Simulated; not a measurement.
**C₂H₅AlS: molecular dynamics (part 1 of 2)**

System: C₂H₅AlS.
Method: RKS PBE/6-31G*.

The geometry comes from this level: PBE0-D4/def2-TZVP. Figures and captions count atoms from 1; the log counts them from 0 in places.

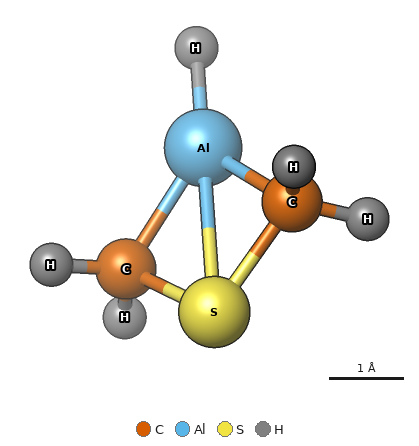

Figure 1. The starting structure (ball-and-stick view, seen at a tilt). Sticks mark near contacts.

Results in brief:

| quantity | value |
| --- | --- |
| outcome | finished |
| mean temperature over the second half | 207 K |
| trajectory | 20 steps, 20 fs |
| ensemble | nvt_nose_hoover |
| temperature in the input | 500 K |
| time step | 1 fs |
| potential energy (last step) | −19574.4025 eV |
| SCF solution under orbital rotations (last step) | stable |
| largest force (length of the vector) (last step) | 3.031 eV/Å |
| dipole moment (last step) | 1.89 D |
| hardware | 2 threads of Arm Neoverse V1, 23 GiB of memory available, shared host |
| wall time | 32 s (CPU time 62 s) |
| peak memory | 0.41 GiB |

Notes:

So short a trajectory is not equilibrated. The temperature stays far from the 500 K of the thermostat over the second half: the run isn't equilibrated.

The input:
```yaml
crystal:
  periodic: [false, false, false]
  atoms:
    - {symbol: C, position_ang: [-0.573633, 0.949728, -0.844152]}
    - {symbol: Al, position_ang: [1.063189, 0.044030, -0.281272]}
    - {symbol: C, position_ang: [0.005010, -0.986963, 0.996861]}
    - {symbol: S, position_ang: [-1.460715, -0.075810, 0.385942]}
    - {symbol: H, position_ang: [-0.941381, 0.767323, -1.856295]}
    - {symbol: H, position_ang: [-0.675092, 2.014759, -0.624243]}
    - {symbol: H, position_ang: [2.597818, 0.114267, -0.689713]}
    - {symbol: H, position_ang: [-0.095996, -2.062146, 0.833390]}
    - {symbol: H, position_ang: [0.169301, -0.811386, 2.062284]}
basis:
  gaussian: {orbitals: "6-31G*"}
hamiltonian: {xc: {name: PBE}}
md: {timestep: 1 fs, n_steps: 20, ensemble: nvt_nose_hoover, temperature: 500, initial_velocities: maxwell_boltzmann, seed: 649}
```

Launched with:
```bash
dft run in.yaml --threads 2 --pin off --events-out ev --progress --plain --max-ram 4352MiB
```

Log:
```
Functional definition: PBE
  name "PBE"
  cite "Perdew, Burke & Ernzerhof, Phys. Rev. Lett. 77, 3865 (1996) doi:10.1103/PhysRevLett.77.3865"
  parent pbe
  parameter kappa = 0.804
  parameter beta = 0.06672455060314922
  exchange = pbe_x(kappa = kappa, mu = beta*pi^2/3)
  correlation = pbe_c(beta = beta)
968 factors; their error is unknown
mean field evaluation 1: about -19564.0510 eV, gradient 6.6e1 eV
mean field evaluation 2: about -19539.5371 eV, gradient 1.1e2 eV
mean field evaluation 4: about -19574.7576 eV, gradient 3.2e0 eV
mean field evaluation 8: about -19574.7952 eV, gradient 8.1e-2 eV
mean field evaluation 16: about -19574.7418 eV, gradient 1.0e-4 eV
mean field -19574.74179861 eV, -719.3584928624 hartree, gradient 2.8e-6 eV, S^2 0.000000; 0 other end points of the search recorded, 0 dependent functions left out
the calculation of the forces begins
reference -19574.74183873 eV, -719.3584943368 hartree; 23, 23 occupied and 55, 55 virtual orbitals, 968 factors
md step     0: t =     0.00 fs  T =   500.0 K  F+E_penalty+E_count = -19574.74179861 eV  E_kin = 0.452410 eV  conserved = -19574.28938862 eV  (27 SCF iters)
these checks for a lower state are left out or cut short: starts, cluster_reference, orbital_swaps, neighbouring_geometries, increment
968 factors; their error is unknown
mean field -19574.73396269 eV, -719.3582048976 hartree, gradient 1.1e-5 eV, S^2 0.000000; 0 other end points of the search recorded, 0 dependent functions left out
[... from here on the field's lines of each further geometry are left out, up to the last ...]
md step     1: t =     1.00 fs  T =   491.6 K  F+E_penalty+E_count = -19574.73396269 eV  E_kin = 0.444824 eV  conserved = -19574.28913850 eV  (29 SCF iters)
md step     2: t =     2.00 fs  T =   420.1 K  F+E_penalty+E_count = -19574.66569187 eV  E_kin = 0.380092 eV  conserved = -19574.28560259 eV  (30 SCF iters)
md step     3: t =     3.00 fs  T =   339.0 K  F+E_penalty+E_count = -19574.58917618 eV  E_kin = 0.306721 eV  conserved = -19574.28247136 eV  (29 SCF iters)
md step     4: t =     4.00 fs  T =   298.9 K  F+E_penalty+E_count = -19574.55242662 eV  E_kin = 0.270409 eV  conserved = -19574.28206307 eV  (30 SCF iters)
md step     5: t =     5.00 fs  T =   306.4 K  F+E_penalty+E_count = -19574.56175303 eV  E_kin = 0.277274 eV  conserved = -19574.28457365 eV  (30 SCF iters)
md step     6: t =     6.00 fs  T =   321.9 K  F+E_penalty+E_count = -19574.57898403 eV  E_kin = 0.291222 eV  conserved = -19574.28792942 eV  (30 SCF iters)
md step     7: t =     7.00 fs  T =   296.4 K  F+E_penalty+E_count = -19574.55606482 eV  E_kin = 0.268168 eV  conserved = -19574.28815657 eV  (30 SCF iters)
md step     8: t =     8.00 fs  T =   233.2 K  F+E_penalty+E_count = -19574.49426112 eV  E_kin = 0.210969 eV  conserved = -19574.28365040 eV  (32 SCF iters)
md step     9: t =     9.00 fs  T =   199.4 K  F+E_penalty+E_count = -19574.46043946 eV  E_kin = 0.180420 eV  conserved = -19574.28047922 eV  (30 SCF iters)
md step    10: t =    10.00 fs  T =   237.5 K  F+E_penalty+E_count = -19574.49851144 eV  E_kin = 0.214854 eV  conserved = -19574.28424308 eV  (31 SCF iters)
md step    11: t =    11.00 fs  T =   294.8 K  F+E_penalty+E_count = -19574.55523145 eV  E_kin = 0.266742 eV  conserved = -19574.28925482 eV  (31 SCF iters)
md step    12: t =    12.00 fs  T =   296.3 K  F+E_penalty+E_count = -19574.55623369 eV  E_kin = 0.268085 eV  conserved = -19574.28913542 eV  (30 SCF iters)
md step    13: t =    13.00 fs  T =   237.0 K  F+E_penalty+E_count = -19574.49867236 eV  E_kin = 0.214444 eV  conserved = -19574.28543446 eV  (30 SCF iters)
md step    14: t =    14.00 fs  T =   171.3 K  F+E_penalty+E_count = -19574.43588329 eV  E_kin = 0.154979 eV  conserved = -19574.28229742 eV  (31 SCF iters)
md step    15: t =    15.00 fs  T =   149.6 K  F+E_penalty+E_count = -19574.41577791 eV  E_kin = 0.135330 eV  conserved = -19574.28200820 eV  (31 SCF iters)
md step    16: t =    16.00 fs  T =   177.0 K  F+E_penalty+E_count = -19574.44295906 eV  E_kin = 0.160119 eV  conserved = -19574.28459166 eV  (31 SCF iters)
md step    17: t =    17.00 fs  T =   212.3 K  F+E_penalty+E_count = -19574.47803919 eV  E_kin = 0.192115 eV  conserved = -19574.28792563 eV  (28 SCF iters)
md step    18: t =    18.00 fs  T =   206.4 K  F+E_penalty+E_count = -19574.47264012 eV  E_kin = 0.186726 eV  conserved = -19574.28820780 eV  (31 SCF iters)
md step    19: t =    19.00 fs  T =   160.2 K  F+E_penalty+E_count = -19574.42623711 eV  E_kin = 0.144908 eV  conserved = -19574.28389785 eV  (31 SCF iters)
the calculation of the forces begins
reference -19574.40252136 eV, -719.3460246534 hartree; 23, 23 occupied and 55, 55 virtual orbitals, 968 factors
968 factors; their error is unknown
mean field evaluation 192: about -19574.4025 eV, gradient 3.3e-3 eV
mean field -19574.40248161 eV, -719.3460231927 hartree, gradient 2.7e-5 eV, S^2 0.000000; 1 other end points of the search recorded, 0 dependent functions left out
the calculation of the forces begins
reference -19574.40252136 eV, -719.3460246534 hartree; 23, 23 occupied and 55, 55 virtual orbitals, 968 factors
md step    20: t =    20.00 fs  T =   137.8 K  F+E_penalty+E_count = -19574.40248161 eV  E_kin = 0.124710 eV  conserved = -19574.28058241 eV  (28 SCF iters)
```

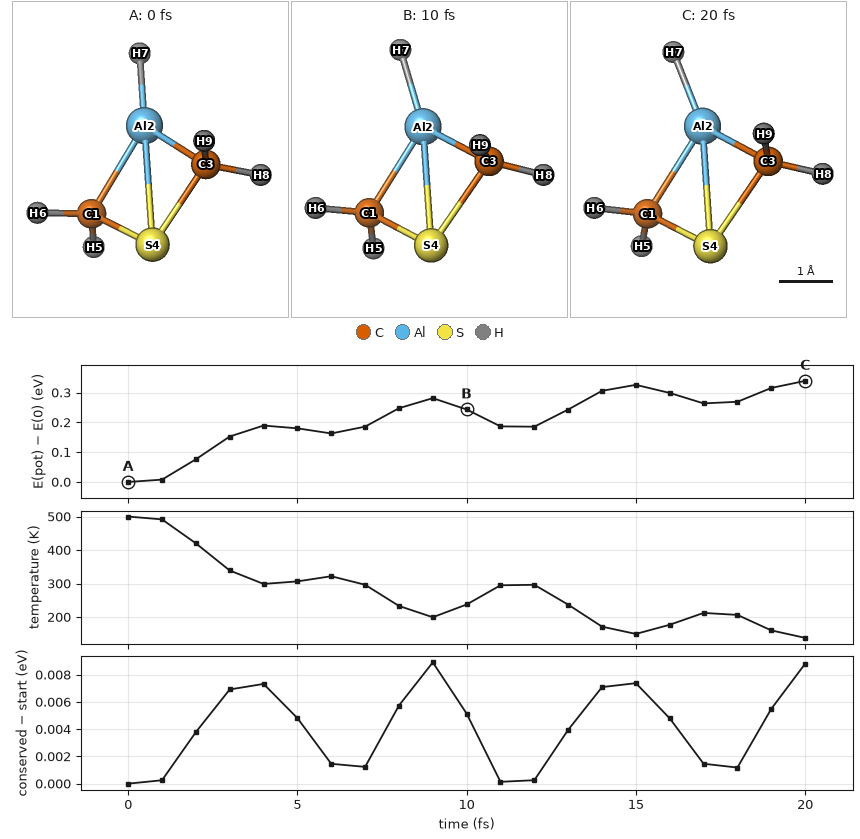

Figure 2. Frames of the molecular dynamics (ball-and-stick, seen at a tilt) above the curves, on which the letters mark them. The trajectory kept here has 21 frames over 20 fs. The temperature starts at 500 K, ranges from 138 to 500 K and averages 207 K over the second half. The potential energy ends 0.339 eV above its first value. The conserved quantity stays within 0.0089 eV. After an unweighted best fit of the last frame on the first, the root-mean-square displacement is 0.19 Å, and H7 has moved furthest (0.30 Å).

```
Total energy: -19574.40252136 eV, -719.3460246534 hartree
Atom 0 at    -0.560982     0.988561    -0.865604 Å, force     0.508438    -0.706755     1.025935 eV/Å
Atom 1 at     1.061289     0.028058    -0.317301 Å, force    -0.326132    -0.137755     0.774417 eV/Å
Atom 2 at     0.041684    -1.061829     1.091821 Å, force    -0.164017     1.624472    -2.553941 eV/Å
Atom 3 at    -1.482295    -0.068312     0.373094 Å, force     0.358093    -0.280901     0.500205 eV/Å
Atom 4 at    -0.929386     0.965090    -1.865148 Å, force    -0.693416    -0.601052    -1.156643 eV/Å
Atom 5 at    -0.565900     2.041369    -0.608078 Å, force     0.077945     0.657983     0.535419 eV/Å
Atom 6 at     2.538060     0.586489    -0.473883 Å, force     0.445165    -0.149395    -0.054375 eV/Å
Atom 7 at    -0.147274    -2.109951     1.074313 Å, force    -0.326986    -1.242255    -0.517313 eV/Å
Atom 8 at     0.308614    -0.841767     2.095375 Å, force     0.120910     0.835660     1.446297 eV/Å
Dipole moment:     0.353322    -0.079294    -0.153338 e Å
```

Trajectory as extended XYZ (Å, eV, eV/Å), 21 frames, from step=0 to step=20:
```
9
Properties=species:S:1:pos:R:3:forces:R:3 step=0 time_fs=0.0 energy=-19574.74180 temperature=500.0
C    -0.5736    0.9497   -0.8442    0.0997   0.0846  -0.1069
Al    1.0632    0.0440   -0.2813    0.3267   0.0157  -0.0861
C     0.0050   -0.9870    0.9969    0.1466  -0.0724   0.0424
S    -1.4607   -0.0758    0.3859   -0.7876  -0.0383   0.2072
H    -0.9414    0.7673   -1.8563   -0.1153  -0.0234  -0.3720
H    -0.6751    2.0148   -0.6242   -0.0277   0.3877   0.0339
H     2.5978    0.1143   -0.6897    0.2821   0.0127  -0.0753
H    -0.0960   -2.0621    0.8334   -0.0059  -0.3893  -0.0241
H     0.1693   -0.8114    2.0623    0.0814   0.0227   0.3809
9
Properties=species:S:1:pos:R:3:forces:R:3 step=1 time_fs=1.0 energy=-19574.73396 temperature=491.6
C    -0.5698    0.9517   -0.8415   -0.2226   0.2278  -0.5336
Al    1.0608    0.0438   -0.2846    0.3779  -0.0363   0.0192
C     0.0106   -0.9947    1.0026   -0.0324  -0.3071   0.5557
S    -1.4612   -0.0744    0.3839   -0.6800  -0.1182   0.2700
H    -0.9577    0.7405   -1.8613    0.1385   0.2821   0.1635
H    -0.6596    2.0283   -0.6076   -0.0454  -0.0325  -0.1816
H     2.5971    0.1525   -0.6783    0.2814  -0.0037  -0.0755
H    -0.1083   -2.0893    0.8359    0.1021   0.2962   0.2030
H     0.1482   -0.7794    2.0913    0.0804  -0.3084  -0.4208
9
Properties=species:S:1:pos:R:3:forces:R:3 step=2 time_fs=2.0 energy=-19574.66569 temperature=420.1
C    -0.5661    0.9539   -0.8393   -0.4959   0.3379  -0.8455
Al    1.0586    0.0435   -0.2880    0.4654  -0.0830   0.1149
C     0.0162   -1.0026    1.0088   -0.2363  -0.4044   0.9051
S    -1.4618   -0.0730    0.3820   -0.5768  -0.1933   0.3296
H    -0.9727    0.7164   -1.8648    0.3562   0.5583   0.5721
H    -0.6446    2.0415   -0.5927   -0.0697  -0.4030  -0.3706
H     2.5991    0.1907   -0.6676    0.2351  -0.0246  -0.0640
H    -0.1197   -2.1135    0.8404    0.1967   0.8185   0.3756
H     0.1280   -0.7505    2.1163    0.1253  -0.6064  -1.0171
9
Properties=species:S:1:pos:R:3:forces:R:3 step=3 time_fs=3.0 energy=-19574.58918 temperature=339.0
C    -0.5629    0.9564   -0.8377   -0.6683   0.3626  -0.9827
Al    1.0565    0.0432   -0.2913    0.5739  -0.1218   0.2039
C     0.0217   -1.0109    1.0157   -0.4302  -0.3258   1.0152
S    -1.4626   -0.0717    0.3801   -0.4795  -0.2617   0.3845
H    -0.9843    0.6976   -1.8627    0.4904   0.7611   0.7621
H    -0.6302    2.0508   -0.5814   -0.1013  -0.6272  -0.5004
H     2.6033    0.2286   -0.6575    0.1521  -0.0519  -0.0443
H    -0.1291   -2.1300    0.8485    0.2582   1.0831   0.4725
H     0.1089   -0.7273    2.1315    0.2047  -0.8183  -1.3108
9
Properties=species:S:1:pos:R:3:forces:R:3 step=4 time_fs=4.0 energy=-19574.55243 temperature=298.9
C    -0.5601    0.9592   -0.8370   -0.7192   0.2854  -0.9378
Al    1.0546    0.0429   -0.2946    0.6859  -0.1522   0.2892
C     0.0267   -1.0195    1.0234   -0.5816  -0.0789   0.8786
S    -1.4636   -0.0705    0.3784   -0.3891  -0.3217   0.4332
H    -0.9911    0.6861   -1.8534    0.5191   0.8656   0.7099
H    -0.6168    2.0542   -0.5748   -0.1364  -0.6630  -0.5542
H     2.6090    0.2661   -0.6478    0.0469  -0.0856  -0.0206
H    -0.1361   -2.1360    0.8611    0.2752   1.0652   0.4899
H     0.0917   -0.7119    2.1342    0.2992  -0.9148  -1.2883
9
Properties=species:S:1:pos:R:3:forces:R:3 step=5 time_fs=5.0 energy=-19574.56175 temperature=306.4
C    -0.5580    0.9622   -0.8370   -0.6442   0.1132  -0.7163
Al    1.0530    0.0425   -0.2977    0.7861  -0.1747   0.3725
C     0.0313   -1.0281    1.0318   -0.6693   0.3146   0.4904
S    -1.4647   -0.0693    0.3768   -0.3050  -0.3726   0.4754
H    -0.9931    0.6829   -1.8373    0.4332   0.8593   0.4182
H    -0.6047    2.0512   -0.5736   -0.1698  -0.5047  -0.5271
H     2.6152    0.3027   -0.6384   -0.0647  -0.1242   0.0031
H    -0.1405   -2.1319    0.8784    0.2408   0.7642   0.4313
H     0.0775   -0.7053    2.1246    0.3928  -0.8751  -0.9473
```
